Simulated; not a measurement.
# WC: one candidate of a structure search, part 3 of 3

Aim: relax a trial structure of WC and see where it ends.

DFT PBE, scalar-relativistic, plane waves, PAW. The steps go on from the part before.

## 5. Final relaxation

The end of the coarse run is made exact in the group found at a tolerance of 0.06 Å and reduced to its primitive cell.

Input file input.yaml:

```yaml
crystal:
  lattice:
    - [2.7233142549, 0.0, 0.0]
    - [0.0, 2.7233142549, 0.0]
    - [0.0, 0.0, 2.7233142549]
  atoms:
    - { symbol: W, position: [0.0, 0.0, 0.0] }
    - { symbol: C, position: [0.5, 0.5, 0.5] }
basis:
  ecutwfc: 420
kpoints:
  mp_grid: { grid: [20, 20, 20] }
hamiltonian:
  xc: pbe
scf:
  occupations: { method: gaussian, width: 0.1 }
output:
  forces: true
  stress: true
  eigenvalues: true
  write_density: true
  write_potential: true
  elf: true
  volumetric_format: npy
relax:
  adjacent_minimum: "off"
  f_tol: 0.01
  max_steps: 80
  cell: { stress_tol: 0.05 }
```

Command:

```bash
$ dft run input.yaml --threads 1 --pin off --max-ram 2560MiB --backend cpu --events-out ev --progress --plain --runs-dir out
```

The log of the run:

```text
Warning: RAYON_NUM_THREADS=1 ignored (pool sized by the plan → 1); use --threads N
Engine: dft, x86_64-unknown-linux-gnu
Pseudopotentials: kind: paw
Pseudopotential: W, paw, valence charge 14, recommended cutoff 420 eV (normal), W.paw
Pseudopotential: C, paw, valence charge 4, recommended cutoff 420 eV (normal), C.paw
Functional definition: PBE
  parameter kappa = 0.804
  parameter beta = 0.06672455060314922
  exchange = pbe_x(kappa = kappa, mu = beta*pi^2/3)
  correlation = pbe_c(beta = beta)
Crystal: 2 atoms, lattice volume = 20.197 Å³
Basis set: ecut = 420 eV, 389 PW (Γ), exchange–correlation on 40×40×40 points (8 copies of the dense FFT grid, shifted against one another)
Bands: 13, of which v1, the nominal top of the filled ones, is band 9 counted from 1 (8 counted from 0)
Symmetry: 48 space group operations
Space group: Pm-3m (ITA 221), of the structure as read, at distance tolerance 2.7e-5 Å
k-points: 286 of 8000
Non-local potential: W, projectors of the file, l = 0: 3, l = 1: 2, l = 2: 2, l = 3: 1
Non-local potential: C, projectors of the file, l = 0: 2, l = 1: 2, l = 2: 1
PAW form: soft (Blöchl's): semilocal exchange-correlation on the pseudo side does not see the compensation charge
PAW one-centre angular grid: W, 590 points (default); XC on 64 Gauss nodes
PAW one-centre angular grid: C, 110 points (default); XC on 64 Gauss nodes
Initial density: superposition of atomic densities (neutral atoms: chi_scale 0, normalization atom), corrected by the library's trained network
Initial wavefunctions: pseudopotential atomic-orbital guess
Functional: x = pbe(κ = 0.804, μ = 0.2195149727645171), c = pbe(β = 0.06672455060314922)
SCF iter   1: F=—  HF=-10634.267826 eV  |F-HF|=—  |Δ(HF+E_count)|=         —  Δρ=1.89e-2  dr2=1.06e-1  ethr=1.77e-3  ⟨swp⟩=5.0  Hψ=17994  notcnv=0
preconditioner: auto → none  [metal: Δε(μ)=0.045 eV  Ē_g=9.505 eV  σ=0.100 eV  W_gap=0.24  n_scr=6 (ndim 8)  ℏωp=26.1 eV  f_vac=0.000  D(μ)=0.50/eV (n_scr^D=0)  sad-step TF]
SCF iter   2: F=—  HF=-10634.259919 eV  |F-HF|=—  |Δ(HF+E_count)|=   7.91e-3  Δρ=1.39e-2  dr2=5.96e-2  ethr=5.88e-4  ⟨swp⟩=1.0  Hψ=6006  notcnv=0
SCF iter   3: F=—  HF=-10634.248937 eV  |F-HF|=—  |Δ(HF+E_count)|=   1.10e-2  Δρ=3.10e-3  dr2=3.11e-3  ethr=3.31e-4  ⟨swp⟩=1.3  Hψ=3857  notcnv=0
SCF iter   4: F=—  HF=-10634.248258 eV  |F-HF|=—  |Δ(HF+E_count)|=   6.79e-4  Δρ=2.42e-4  dr2=9.71e-6  ethr=1.73e-5  ⟨swp⟩=1.8  Hψ=4231  notcnv=0
SCF iter   5: F=—  HF=-10634.248260 eV  |F-HF|=—  |Δ(HF+E_count)|=   2.53e-6  Δρ=5.66e-5  dr2=1.81e-7  ethr=5.39e-8  ⟨swp⟩=2.0  Hψ=6019  notcnv=0
SCF iter   6: F=-10634.248260 eV  HF=-10634.248260 eV  |F-HF|=1.70e-9  |Δ(HF+E_count)|=   2.02e-7  Δρ=8.32e-6  dr2=4.51e-9  ethr=5.56e-10  ⟨swp⟩=9.7  Hψ=24891  notcnv=0
SCF 1 converged in 6 iterations: F = -10634.248260 eV  dr2 = 4.51e-9
relax step   1: F+E_penalty+E_count = -10634.24826027 eV  Δ(F+E_penalty+E_count) = +0.000e0 eV  max|allowed force component| = 1.499e-29 eV/Å  Δτ_max = 0.0000 Å  P = +1.006 GPa  Ω = 20.197 Å³  (6 SCF iters, dr2 threshold 1.00e-7 eV, accepted)
Crystal: 2 atoms, lattice volume = 20.286 Å³
Initial density: handed on by an earlier stage of this run
Initial wavefunctions: those handed on with the density
iter 1 solved again at ethr=1.45e-6 eV; its pass at ethr=3.10e-3 eV (dr2=2.61e-4 eV) is discarded
SCF iter   1: F=—  HF=-10634.248265 eV  |F-HF|=—  |Δ(HF+E_count)|=         —  Δρ=9.94e-4  dr2=2.63e-4  ethr=1.45e-6  ⟨swp⟩=2.0  Hψ=20349  notcnv=0
preconditioner: auto → none  [metal: Δε(μ)=0.008 eV  Ē_g=9.395 eV  σ=0.100 eV  W_gap=0.05  n_scr=6 (ndim 8)  ℏωp=26.1 eV  f_vac=0.000  D(μ)=0.73/eV (n_scr^D=6)]
SCF iter   2: F=—  HF=-10634.248225 eV  |F-HF|=—  |Δ(HF+E_count)|=   3.97e-5  Δρ=4.28e-4  dr2=5.23e-5  ethr=1.45e-6  ⟨swp⟩=1.0  Hψ=3718  notcnv=0
SCF iter   3: F=—  HF=-10634.248218 eV  |F-HF|=—  |Δ(HF+E_count)|=   7.75e-6  Δρ=3.55e-5  dr2=2.06e-7  ethr=2.91e-7  ⟨swp⟩=1.3  Hψ=4024  notcnv=0
iter 4 did not close the SCF: its close was put off for the readings that it lacked (scf_convergence_deferred on its scf_iter line)
SCF iter   4: F=-10634.248218 eV  HF=-10634.248218 eV  |F-HF|=2.14e-9  |Δ(HF+E_count)|=   2.30e-8  Δρ=6.88e-6  dr2=6.75e-9  ethr=1.15e-9  ⟨swp⟩=2.2  Hψ=5298  notcnv=0
iter 5 did not close the SCF: its close was put off for the readings that it lacked (scf_convergence_deferred on its scf_iter line)
SCF iter   5: F=-10634.248218 eV  HF=-10634.248218 eV  |F-HF|=5.46e-12  |Δ(HF+E_count)|=   1.66e-9  Δρ=1.33e-6  dr2=1.69e-10  ethr=3.75e-11  ⟨swp⟩=2.4  Hψ=5526  notcnv=0
SCF iter   6: F=-10634.248218 eV  HF=-10634.248218 eV  |F-HF|=7.28e-12  |Δ(HF+E_count)|=  8.91e-11  Δρ=1.13e-7  dr2=1.55e-12  ethr=1.00e-12  ⟨swp⟩=4.4  Hψ=16857  notcnv=0
SCF 2 converged in 6 iterations: F = -10634.248218 eV  dr2 = 1.55e-12
relax step   2: F+E_penalty+E_count = -10634.24821769 eV  Δ(F+E_penalty+E_count) = +4.258e-5 eV  max|allowed force component| = 1.841e-30 eV/Å  Δτ_max = 0.0000 Å  P = -0.603 GPa  Ω = 20.286 Å³  energy of the carried Pulay correction = -1.524e-4 eV  (6 SCF iters, dr2 threshold 2.00e-7 eV, accepted)
Crystal: 2 atoms, lattice volume = 20.253 Å³
iter 1 solved again at ethr=2.02e-7 eV; its pass at ethr=3.10e-3 eV (dr2=3.63e-5 eV) is discarded
SCF iter   1: F=—  HF=-10634.248342 eV  |F-HF|=—  |Δ(HF+E_count)|=         —  Δρ=3.71e-4  dr2=3.65e-5  ethr=2.02e-7  ⟨swp⟩=2.0  Hψ=20334  notcnv=0
preconditioner: auto → none  [metal: Δε(μ)=0.006 eV  Ē_g=9.414 eV  σ=0.100 eV  W_gap=0.03  n_scr=6 (ndim 8)  ℏωp=26.1 eV  f_vac=0.000  D(μ)=0.73/eV (n_scr^D=6)]
SCF iter   2: F=—  HF=-10634.248339 eV  |F-HF|=—  |Δ(HF+E_count)|=   2.80e-6  Δρ=1.60e-4  dr2=7.26e-6  ethr=2.02e-7  ⟨swp⟩=1.0  Hψ=3718  notcnv=0
iter 3 did not close the SCF: its close was put off for the readings that it lacked (scf_convergence_deferred on its scf_iter line)
SCF iter   3: F=-10634.248338 eV  HF=-10634.248338 eV  |F-HF|=1.34e-8  |Δ(HF+E_count)|=   1.40e-6  Δρ=1.32e-5  dr2=2.83e-8  ethr=4.03e-8  ⟨swp⟩=1.3  Hψ=4040  notcnv=0
iter 4 did not close the SCF: its close was put off for the readings that it lacked (scf_convergence_deferred on its scf_iter line)
SCF iter   4: F=-10634.248338 eV  HF=-10634.248338 eV  |F-HF|=2.86e-10  |Δ(HF+E_count)|=   2.88e-9  Δρ=2.58e-6  dr2=9.35e-10  ethr=1.57e-10  ⟨swp⟩=2.2  Hψ=5300  notcnv=0
iter 5 did not close the SCF: its close was put off for the readings that it lacked (scf_convergence_deferred on its scf_iter line)
SCF iter   5: F=-10634.248338 eV  HF=-10634.248338 eV  |F-HF|=3.64e-12  |Δ(HF+E_count)|=  2.46e-10  Δρ=4.91e-7  dr2=2.33e-11  ethr=5.19e-12  ⟨swp⟩=2.4  Hψ=5480  notcnv=0
SCF iter   6: F=-10634.248338 eV  HF=-10634.248338 eV  |F-HF|=1.82e-12  |Δ(HF+E_count)|=  1.09e-11  Δρ=4.16e-8  dr2=2.07e-13  ethr=1.00e-12  ⟨swp⟩=4.7  Hψ=15658  notcnv=0
SCF 3 converged in 6 iterations: F = -10634.248338 eV  dr2 = 2.07e-13
relax step   3: F+E_penalty+E_count = -10634.24833777 eV  Δ(F+E_penalty+E_count) = -1.201e-4 eV  max|allowed force component| = 2.958e-31 eV/Å  Δτ_max = 0.0000 Å  P = -0.003 GPa  Ω = 20.253 Å³  energy of the carried Pulay correction = -9.522e-5 eV  (6 SCF iters, dr2 threshold 2.00e-7 eV, accepted)
Initial wavefunctions: pseudopotential atomic-orbital guess (no wavefunctions were taken with the density)
iter 1 solved again at ethr=3.39e-8 eV; its pass at ethr=3.10e-3 eV (dr2=6.10e-6 eV) is discarded
SCF iter   1: F=—  HF=-10634.248439 eV  |F-HF|=—  |Δ(HF+E_count)|=         —  Δρ=1.24e-5  dr2=5.98e-9  ethr=3.39e-8  ⟨swp⟩=3.1  Hψ=28660  notcnv=0
preconditioner: auto → none  [metal: Δε(μ)=0.003 eV  Ē_g=9.413 eV  σ=0.100 eV  W_gap=0.02  n_scr=6 (ndim 8)  ℏωp=26.1 eV  f_vac=0.000  D(μ)=0.73/eV (n_scr^D=6)]
SCF iter   2: F=—  HF=-10634.248441 eV  |F-HF|=—  |Δ(HF+E_count)|=   2.20e-6  Δρ=6.22e-6  dr2=1.42e-9  ethr=3.32e-11  ⟨swp⟩=2.6  Hψ=6648  notcnv=0
SCF iter   3: F=—  HF=-10634.248441 eV  |F-HF|=—  |Δ(HF+E_count)|=   1.80e-9  Δρ=6.70e-7  dr2=5.67e-11  ethr=7.87e-12  ⟨swp⟩=2.0  Hψ=5096  notcnv=0
iter 4 did not close the SCF: its close was put off for the readings that it lacked (scf_convergence_deferred on its scf_iter line)
SCF iter   4: F=-10634.248441 eV  HF=-10634.248441 eV  |F-HF|=3.64e-12  |Δ(HF+E_count)|=  3.64e-12  Δρ=1.55e-7  dr2=1.64e-12  ethr=1.00e-12  ⟨swp⟩=1.0  Hψ=3718  notcnv=0
iter 5 did not close the SCF: its close was put off for the readings that it lacked (scf_convergence_deferred on its scf_iter line)
SCF iter   5: F=-10634.248441 eV  HF=-10634.248441 eV  |F-HF|=5.46e-12  |Δ(HF+E_count)|=  5.46e-12  Δρ=2.11e-8  dr2=6.44e-14  ethr=1.00e-12  ⟨swp⟩=1.0  Hψ=3718  notcnv=0
iter 6 did not close the SCF: its close was put off for the readings that it lacked (scf_convergence_deferred on its scf_iter line)
SCF iter   6: F=-10634.248441 eV  HF=-10634.248441 eV  |F-HF|=1.09e-11  |Δ(HF+E_count)|=  1.82e-12  Δρ=9.98e-9  dr2=8.24e-15  ethr=1.00e-12  ⟨swp⟩=1.0  Hψ=3718  notcnv=0
iter 7 did not close the SCF: its close was put off for the readings that it lacked (scf_convergence_deferred on its scf_iter line)
SCF iter   7: F=-10634.248441 eV  HF=-10634.248441 eV  |F-HF|=1.82e-12  |Δ(HF+E_count)|=  7.28e-12  Δρ=1.15e-9  dr2=9.73e-17  ethr=1.00e-12  ⟨swp⟩=1.0  Hψ=3718  notcnv=0
SCF iter   8: F=-10634.248441 eV  HF=-10634.248441 eV  |F-HF|=1.82e-12  |Δ(HF+E_count)|=  3.64e-12  Δρ=1.17e-10  dr2=2.84e-18  ethr=1.00e-12  ⟨swp⟩=2.0  Hψ=9720  notcnv=0
SCF 4 converged in 8 iterations: F = -10634.248441 eV  dr2 = 2.84e-18
relax step   4: F+E_penalty+E_count = -10634.24844073 eV  Δ(F+E_penalty+E_count) = -1.030e-4 eV  max|allowed force component| = 2.958e-31 eV/Å  Δτ_max = 0.0000 Å  P = +0.002 GPa  Ω = 20.253 Å³  stress off target by 1.91e-3 GPa  SCF on the basis re-selected at this cell (its energy is not comparable with the rows above)  (8 SCF iters)
basis re-selected at this cell: Δ(F+E_penalty+E_count) = -1.030e-4 eV, ΔP = +0.005 GPa vs the last step (what re-selecting the basis moved, of the pressure what is left beyond the Pulay correction that the steps carried, after the strain that the cell walked since its last selection, with what the two solves' SCF thresholds leave and, on support functions, any second-order correction that the steps lacked; it is no measure of the basis error at this ecutwfc). This SCF's stress stands 1.91e-3 GPa from its target on what of the cell is left free (relax.cell.stress_tol is 5.00e-2 GPa) and its largest allowed force component is 2.96e-31 eV/Å (relax.f_tol is 1.00e-2 eV/Å): within both
SCF converged after 8 iterations
Free energy (F): -10634.248441 eV
Harris-Foulkes:  -10634.248441 eV  (|F-HF|=1.82e-12)
Internal energy: -10634.244801 eV  (E = F + TS)
E sigma→0 (E₀):  -10634.246621 eV
Entropy (-TS):   -0.003640 eV (-1.820 meV/atom)
Fermi energy:    22.142551 eV
--- Per-component energies (eV) ---
  E_band       = -42.906842
  E_kinetic    = 540.381247
  E_local      = -617.228097  (includes V_loc(G=0)·N_el)
  E_nonlocal   = 26.766519
  E_hartree    = 218.890104
  E_xc         = -315.843508
  E_vxc        = -299.589874  (∫ρ·V_xc dr)
  E_paw        = -8661.172481  (= ΣΔE_a)
  E_vpaw       = -131.016793  (= ΣTr[D̂ρ^β])
  E_aug_tail   = -0.000052  (compensation charges beyond the density's cutoff)
  E_ewald      = -1826.038532
  E_smearing   = -0.003640  (= −TS)
  E_closure    = 0.000000  (closes the sum)
  Σ components = -10634.248441   (vs F -10634.248441, Δ=0.00e0)
--- Forces (eV/Å), atoms counted from 1 ---
  atom   1  W     -0.00000000    -0.00000000     0.00000000
  atom   2  C      0.00000000    -0.00000000     0.00000000
  max |Σ_I F_I| component: 2.30e-31 eV/Å
--- Stress (GPa, compression-positive) ---
        0.001913       0.000000      -0.000000
        0.000000       0.001913       0.000000
       -0.000000       0.000000       0.001913
  P = ⅓ Tr σ = 0.0019 GPa (0.019 kbar)
--- Band table (eV; the first three rows and the last of 286) ---
  k-point 0: bands = ["-52.6882", "-16.5232", "-16.5232", "-16.5232", "6.7187", "16.9322", "16.9322", "22.1418", "22.1418", "22.1418", "24.9478", "24.9478", "24.9478"]
  k-point 1: bands = ["-52.6866", "-16.5496", "-16.5209", "-16.5209", "6.7802", "16.9491", "16.9556", "21.9687", "21.9687", "22.0477", "24.9596", "25.1200", "25.1200"]
  k-point 2: bands = ["-52.6820", "-16.6253", "-16.5142", "-16.5142", "6.9616", "16.9628", "17.0244", "21.5479", "21.5479", "21.8510", "24.9940", "25.5417", "25.5417"]
  k-point 285: bands = ["-52.4958", "-17.2343", "-17.2343", "-17.2343", "13.7910", "13.7910", "13.7910", "13.9404", "27.9036", "27.9036", "29.7631", "29.7631", "29.7631"]
--- Relaxed structure (3 steps of the walk, 3 accepted, 1 SCFs on fresh bases) ---
  F+E_penalty+E_count = -10634.24844073 eV   max|allowed force component| = 2.958e-31 eV/Å   (the final SCF, on the basis selected at the relaxed cell)
  cell:  # Å, volume = 20.2526 Å³
    - [2.7257965298079228, 1.6450651608307639e-34, 4.814824860968089e-35]
    - [1.6450651608307639e-34, 2.7257965298079228, 0.0]
    - [4.814824860968089e-35, 0.0, 2.7257965298079228]
  atoms:
    - { symbol: W, position: [-9.2124334776732e-48, -3.182477019559833e-48, -5.8933397694921175e-36] }
    - { symbol: C, position: [0.5, 0.5, 0.5] }
```

Wall time 14 s (1 thread of Intel Xeon Platinum 8488C (Sapphire Rapids), shared host); peak memory 0.45 GiB.

The steps of the relaxation:

```
step  E - E(step 1) (eV/cell)  largest force component (eV/Å)  pressure (GPa)  volume (Å³)
   1                   0.0000                          0.0000            1.01        20.20
   2                   0.0000                          0.0000           -0.60        20.29
   3                  -0.0001                          0.0000            0.00        20.25
   4                  -0.0002                          0.0000            0.00        20.25
```

Step 1 is the start. Step 4 repeats the geometry before it on a plane-wave basis chosen anew for that cell, so its energy need not be comparable with the rows above.

|  | before | after | change |
| --- | --- | --- | --- |
| a (Å) | 2.723 | 2.726 | +0.1 % |
| b (Å) | 2.723 | 2.726 | +0.1 % |
| c (Å) | 2.723 | 2.726 | +0.1 % |
| volume (Å³/atom) | 10.10 | 10.13 | +0.3 % |
| shortest distance (Å) | 2.358 | 2.361 | +0.1 % |
| space group (0.01 Å) | Pm-3m | Pm-3m | same |

Forces and stress were held to the start's 48 operations: a distortion of lower symmetry was not tested.

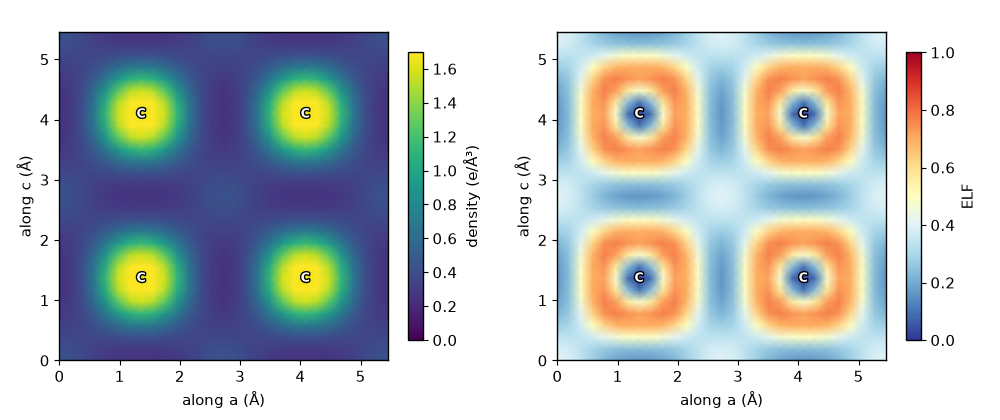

Density (left) and ELF (right) in a lattice plane of the grid's cell (edges 2.73 and 2.73 Å, at 0.500 of the third edge), which holds C. Only atoms in the plane are labelled. Both are smooth fields of the valence electrons: close to the nuclei they are not physical.

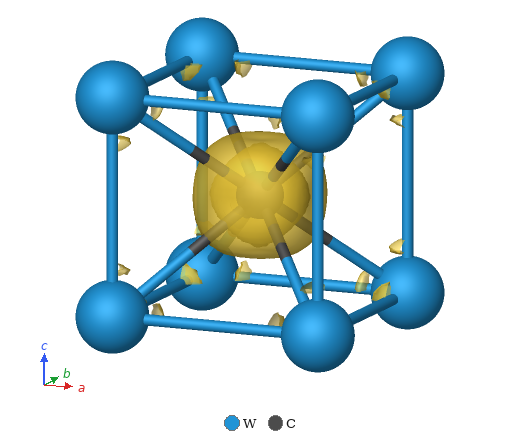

Surface of ELF = 0.73, drawn in one cell.

Maxima of ELF outside the ion cores: 0.79 in the shell around C, 0.7 Å from C.

## 6. Summary of results

The summary covers parts 1 to 3. Changes of volume or cell count from the first structure of part 1.

| quantity | value |
| --- | --- |
| symmetry at the end (tolerance 0.05 Å) | space group Pm-3m (No. 221) |
| conventional cell | a = 2.726 Å, b = 2.726 Å, c = 2.726 Å, α = 90.00°, β = 90.00°, γ = 90.00° |
| volume | 10.13 Å³/atom |
| energy over the elements | +0.76 eV/atom |
| gap on the mesh | none (metal) |

**Reading.** The symmetry goes from space group P4/mmm (No. 123) to space group Pm-3m (No. 221), and the volume per atom shrinks by 33.7 % from the first guess. The formation energy is positive, so the separate elements lie lower. No finished test with a distortion of lower symmetry is shown, so the end may be a saddle point. Spin-orbit coupling is left out for W.
